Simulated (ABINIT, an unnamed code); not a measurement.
Consider SiC (Moissanite 3C), space group F-43m.

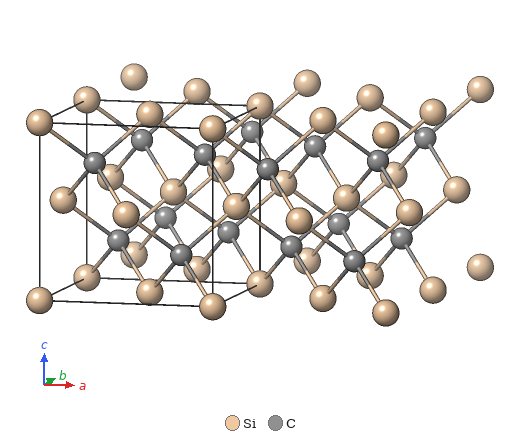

The structure (silicon light orange, carbon grey). Bonds to atoms that aren't drawn are left out. 2×2×1 conventional cells are drawn. Some periodic images of atoms are drawn too.

It takes space group F-43m (No. 216, cubic). The conventional cell has a = 4.326 Å, b = 4.326 Å, c = 4.326 Å, α = 90.00°, β = 90.00°, γ = 90.00°. Nearest to Si lie 4 C at 1.87 Å. C has 4 Si at 1.87 Å nearest. Farther neighbours are not listed.

```xyz
2
Lattice="-2.1629 0.0000 2.1629 0.0000 2.1629 2.1629 -2.1629 2.1629 0.0000" Properties=species:S:1:pos:R:3 pbc="T T T"
Si    0.0000    0.0000    0.0000
C    -1.0814    1.0814    1.0814
```

Computed with ABINIT 10.8.3: DFT LDA, scalar-relativistic, plane waves, PseudoDojo norm-conserving pseudopotentials. Settings: cutoff 48 Ha, 8×8×8 k-mesh, ecutsm 3 Ha, nonlocal form spherical harmonics, fixed occupations, q point (0, 0, 0), field response on, strain response on, tolvrs 1.00e-10.

Predict the Born charge (rows field, columns displacement), before the sum rule.

Neutrality makes the Born charges add up to zero. The most electronegative element, C, alone carries negative charge. Mean Born charge (rows field, columns displacement), before the sum rule: Si1 2.72, C2 -2.72 e.

Born charge (rows field, columns displacement), before the sum rule (e), principal values of the symmetric part by kind of site:

```
atom  atoms with these values    low  middle   high   mean
 Si1                        1   2.72    2.72   2.72   2.72
  C2                        1  -2.72   -2.72  -2.72  -2.72
```

In full for C2:

```
-2.72  0.00  0.00
 0.00 -2.72  0.00
 0.00  0.00 -2.72
```

Measured cost of this study's runs, whether or not they are used above (ABINIT, LDA, SiC, 2 atoms, k-mesh 8×8×8, cutoff 48 Ha), all on 4 MPI ranks of AMD EPYC (Zen 3), shared host:

| run | wall time |
| --- | --- |
| single point | 19 s |
| zone-centre linear response | 19 min |

Each time is that of one step. Some steps read the files of earlier runs, which need not all be listed here.

[Host names and launcher messages were left out of these logs when they were recorded.]

[Logs are printed without paths, hosts, clocks, repeated set-up lines and the standing remarks that a program may print on its own settings, such as how far it seeks lower states.]

[Hosts, paths, dates, database ids (printed as entryN), source tags and the programs' standing remarks are cut or masked in the printed files.]
